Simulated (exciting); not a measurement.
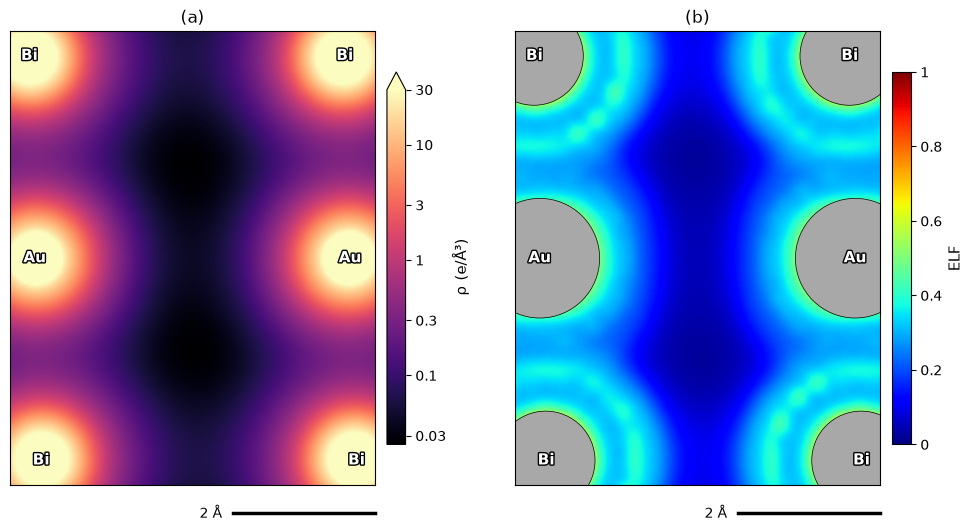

Figure 1: BiAu. (a) electron density; (b) ELF on the (010) plane of the conventional cell. Grey discs cover the atomic cores in the ELF map.

Space group C2/m; a structure from a database of computed crystals, not necessarily the ambient phase.

These are results of Kohn-Sham DFT of a periodic cell, PBEsol, all-electron LAPW+lo, shipped species files in exciting sodium, not measurements.

The calculation treats all electrons.

```
CELL_PARAMETERS angstrom
4.44632 0.00000 0.00000
0.00000 4.40190 0.00000
-0.16568 0.00000 5.70356
ATOMIC_POSITIONS crystal
Bi 0.00000 0.00000 0.50000
Bi 0.50000 0.50000 0.50000
Au 0.00000 0.00000 0.00000
Au 0.50000 0.50000 0.00000
```

**What does the map show?**

The section cuts through Bi and Au sites.
Bi–Au (2.85 Å): the density is about 0.34 e/Å³ at the midpoint; the ELF is about 0.30 at the midpoint: no shared electron pair shows on this line.
Between the atoms the lowest density in this plane is 0.03 e/Å³.

Timing: the PBEsol single point behind this (2 atoms in its input) took 13 min of wall time on one thread of Arm Neoverse V1. Launch command: `OMP_NUM_THREADS=1 exciting_smp`. The host was shared with other jobs, which can slow a run.
